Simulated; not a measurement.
# Relaxation around a Na interstitial in MgO

A Na interstitial in MgO, a crystal with space group Fm3̄m: charge state +1, in a supercell of 55 atoms. The atoms were relaxed with r²SCAN.

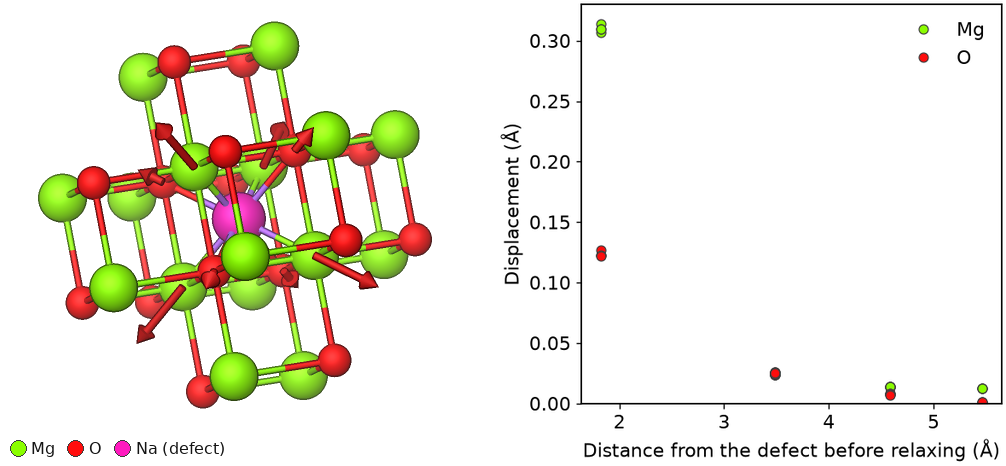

Left: the surroundings of the defect before relaxing, with arrows 5 times as long as the displacements. Right: how far each other atom moves.

The nearest neighbours of the Na atom are four O and four Mg. Their distance from it grows from 1.82 to 2.04 Å on average. They don't all do so alike: afterwards they lie between 1.94 and 2.13 Å away. The largest displacement of another atom is 0.31 Å; beyond 4.5 Å, half the shortest distance between a defect and its periodic image, no atom moves by more than 0.02 Å.

Run time: 1.8 min on 4 threads of Intel Xeon Platinum 8259CL at 2.50GHz (Skylake/Cascade Lake), shared host (relaxation of atoms, r2SCAN, NaMg27O27, 55 atoms, charge +1, k-mesh 1×1×1, cutoff 500 eV).
